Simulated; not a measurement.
**A series of single points on Fe**

System: Fe (Fmmm, 1 atom in the cell).
Method: Kohn-Sham DFT of a periodic cell, PBEsol, all-electron LAPW, scalar-relativistic, spin-polarised.

The 5 runs differ only in the geometry, by a strain of the cell at fixed fractional positions. Against run 3, the strain is εzz = η. The structure derives from a Materials Project entry.

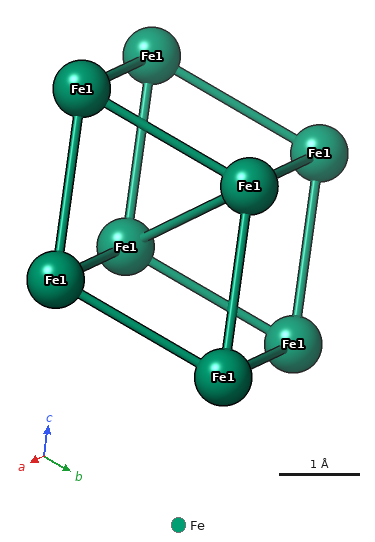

Figure 1. The structure of run 3 (ball-and-stick view of the reduced cell, seen slightly off an axis; atoms are numbered from 1 in the order of the input).

## Input of run 3
```yaml
crystal:
  lattice:
    - [0.0, 1.9417396906, 1.9651051623]
    - [1.4984397099, 0.0, 1.9651051623]
    - [1.4984397099, 1.9417396906, 0.0]
  atoms:
    - { symbol: Fe, position: [0.0, 0.0, 0.0], spin: 3.0 }
kpoints:
  mp_grid: { grid: [13, 13, 13] }
scf:
  occupations: { method: fermi_dirac, width: 0.05 }
hamiltonian:
  xc: pbesol
  pseudopotentials: { kind: all_electron, lapw: { basis_error: 0.001 } }
magnetization:
  spin_polarized: true
output:
  forces: true
  stress: true
  eigenvalues: true
```

Command:
```bash
dft run input.yaml --threads 2 --pin off --max-ram 6144MiB --backend cpu --events-out ev --progress --plain --runs-dir out
```

Run 2 differs from it as follows:
```diff
-    - [0.0, 1.9417396906, 1.9651051623]
-    - [1.4984397099, 0.0, 1.9651051623]
+    - [0.0, 1.9417396906, 1.9258030591]
+    - [1.4984397099, 0.0, 1.9258030591]
```

## Results, with one run withheld

| run | strain parameter η (%) | free energy per atom, from the lowest run given (meV) | pressure (GPa) |
| --- | --- | --- | --- |
| 1 | −4.0000 | 0.00 | −2.35 |
| 2 | −2.0000 | ? | ? |
| 3 | 0.0000 | 8.05 | −10.54 |
| 4 | 2.0000 | 23.96 | −13.59 |
| 5 | 4.0000 | 46.53 | −15.92 |

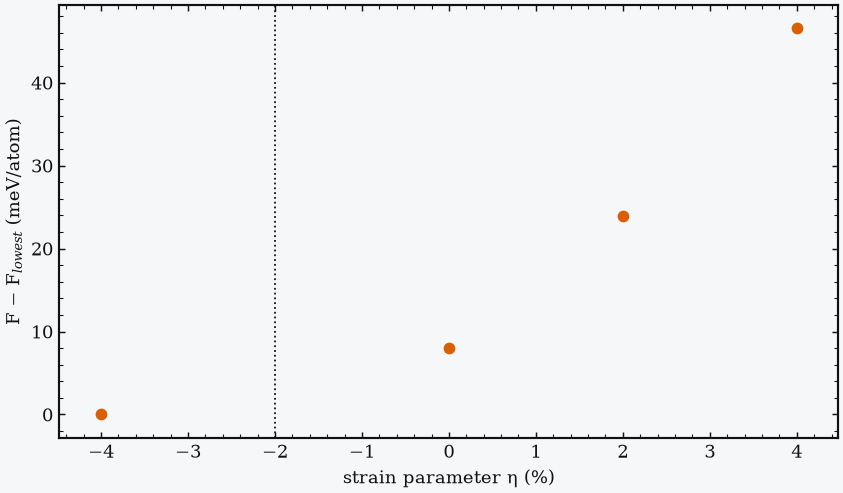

Figure 2. Free energy per atom of the runs given; the dotted line marks run 2.

What should run 2 give?

A quadratic polynomial in the coordinate, fitted to the 4 runs given, misses them by at most 0.28 meV per atom. With x = η − 0.5000, it reads F = 11.409 + 6.7736 x + 0.94017 x² (meV per atom). At run 2 it gives 0.35 meV per atom, and the run itself gives −0.40. The fit has its minimum at η = −3.1023 %. So low a polynomial doesn't follow these energies more closely.

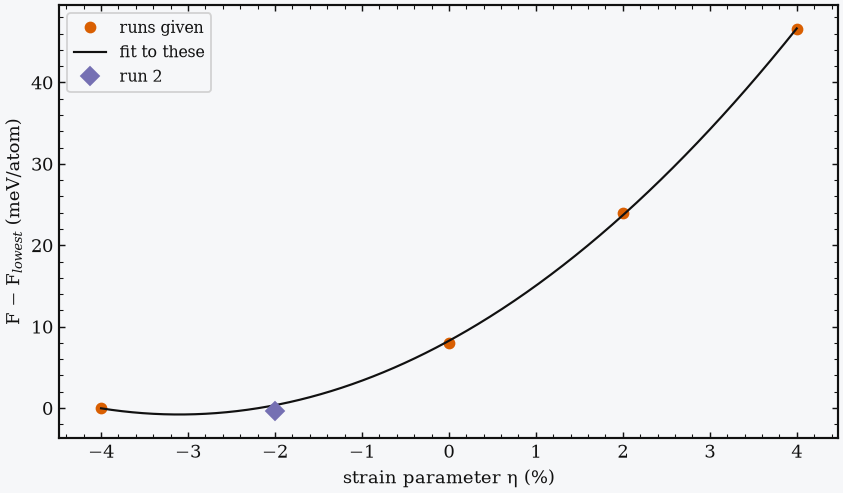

Figure 3. The fit and the withheld run.

## Output, shortened to warnings, some set-up lines, iterations and results (run 2)
```
Basis set: ecut = 319.9110378921504 eV, 145 PW (Γ), FFT grids on a1−a3, a2, a3, exchange–correlation at level 2
Symmetry: 8 space group operations
k-points: 343 of 2197
Initial density: superposition of atomic densities (chi_scale 0.1, normalization cell)
[...]
SCF iter   1: F=—  HF=-34602.363029 eV  |F-HF|=—  |Δ(HF+E_count)|=         —  Δρ=3.62e-2 (↑3.62e-2 ↓3.39e-2)  dr2=7.62e-3  dr2_m=1.22e-1  M=2.261 μB ∫|m|=2.285 μB  β_m=0.30  …
SCF iter   2: F=—  HF=-34602.391993 eV  |F-HF|=—  |Δ(HF+E_count)|=   2.90e-2  Δρ=2.43e-2 (↑2.43e-2 ↓2.38e-2)  dr2=1.72e-3  dr2_m=5.84e-2  M=2.262 μB ∫|m|=2.299 μB  β_m=0.52  …
SCF iter   3: F=—  HF=-34602.454545 eV  |F-HF|=—  |Δ(HF+E_count)|=   6.26e-2  Δρ=1.17e-2 (↑1.17e-2 ↓1.00e-2)  dr2=2.34e-3  dr2_m=1.10e-2  M=2.147 μB ∫|m|=2.216 μB  β_m=0.48  …
SCF iter   4: F=—  HF=-34602.447695 eV  |F-HF|=—  |Δ(HF+E_count)|=   6.85e-3  Δρ=3.41e-4 (↑3.31e-4 ↓3.41e-4)  dr2=6.60e-6  dr2_m=9.30e-6  M=2.149 μB ∫|m|=2.235 μB  β_m=0.74  …
SCF iter   5: F=—  HF=-34602.448754 eV  |F-HF|=—  |Δ(HF+E_count)|=         —  Δρ=1.78e-4 (↑1.61e-4 ↓1.78e-4)  dr2=2.92e-7  dr2_m=2.81e-6  M=2.148 μB ∫|m|=2.235 μB  β_m=0.87  …
SCF iter   6: F=—  HF=-34602.448848 eV  |F-HF|=—  |Δ(HF+E_count)|=   9.49e-5  Δρ=1.77e-4 (↑1.67e-4 ↓1.77e-4)  dr2=1.63e-7  dr2_m=2.96e-6  M=2.143 μB ∫|m|=2.232 μB  β_m=0.78  …
SCF iter   7: F=—  HF=-34602.448844 eV  |F-HF|=—  |Δ(HF+E_count)|=   4.09e-6  Δρ=2.38e-5 (↑1.75e-5 ↓2.38e-5)  dr2=4.00e-9  dr2_m=4.30e-8  M=2.143 μB ∫|m|=2.232 μB  β_m=0.89  …
SCF iter   8: F=—  HF=-34602.448846 eV  |F-HF|=—  |Δ(HF+E_count)|=   1.38e-6  Δρ=5.37e-6 (↑4.28e-6 ↓5.37e-6)  dr2=5.62e-10  dr2_m=2.22e-9  M=2.143 μB ∫|m|=2.232 μB  β_m=0.89  …
SCF iter   9: F=-34602.448846 eV  HF=-34602.448846 eV  |F-HF|=4.70e-9  |Δ(HF+E_count)|=   2.66e-8  Δρ=9.23e-7 (↑7.15e-7 ↓9.23e-7)  dr2=2.02e-11  dr2_m=6.21e-11  M=2.143 μB …
SCF 1 converged in 9 iterations: F = -34602.448846 eV  dr2 = 2.02e-11
SCF converged after 9 iterations
Magnetization: 2.1434 μB (9.0717 up, 6.9283 down)
Absolute magnetization: 2.2322 μB (∫|ρ↑−ρ↓|)
Spin contamination: 0.0303 ħ² per cell (⟨S²⟩ above its minimum at these occupations)
Per-site moments (μB) at R_I (Å): [(2.1861685829856654, 1.2200449591305922)]
Free energy (F): -34602.448846 eV
Harris-Foulkes:  -34602.448846 eV  (|F-HF|=4.70e-9)
Internal energy: -34602.439845 eV  (E = F + TS)
E sigma→0 (E₀):  -34602.444345 eV
Entropy (-TS):   -0.009001 eV (-9.001 meV/atom)
Fermi energy:    18.867992 eV
--- Per-component energies (eV) ---
  E_band       = -206.206798
  E_kinetic    = 35073.557379
  E_xc         = -1490.218096
  E_electrostatic = -68185.779127  (all electrons and nuclei)
  E_smearing   = -0.009001  (= −TS)
  E_closure    = 0.000000  (closes the sum)
  E_atoms      = -34592.699444  (free atoms, spherical and without spin; not in F)
  Σ components = -34602.448846   (vs F -34602.448846, Δ=0.00e0)
  Basis errors (estimates in eV, not in F): energy 2.6e-4 per atom: plane waves 2.3e-4 (1.2e-4 summed), levels above the bands 1.1e-188, relativity 6.5e-9, radial functions 3.2e-5, core shells 7.2e-9; eigenvalues (radial functions only) 1.9e-5; not estimated: angular momenta, meshes, grids; target …
--- Forces (eV/Å), atoms counted from 1 ---
  atom   1  Fe    -0.00000000    -0.00000000     0.00000000
  max |Σ_I F_I| component: 1.48e-31 eV/Å
--- Stress (GPa, compression-positive) ---
      -13.236106      -0.000000       0.000000
       -0.000000      -4.114749      -0.000000
        0.000000      -0.000000      -3.045494
  P = ⅓ Tr σ = -6.7988 GPa (-67.988 kbar)
```

Run times: 5 timed runs behind this (PBEsol single point) took 21 to 26 s of wall time each (median 23 s), on 2 threads of Intel Xeon Platinum 8488C (Sapphire Rapids). The hosts were shared with other jobs. The program was a development build.
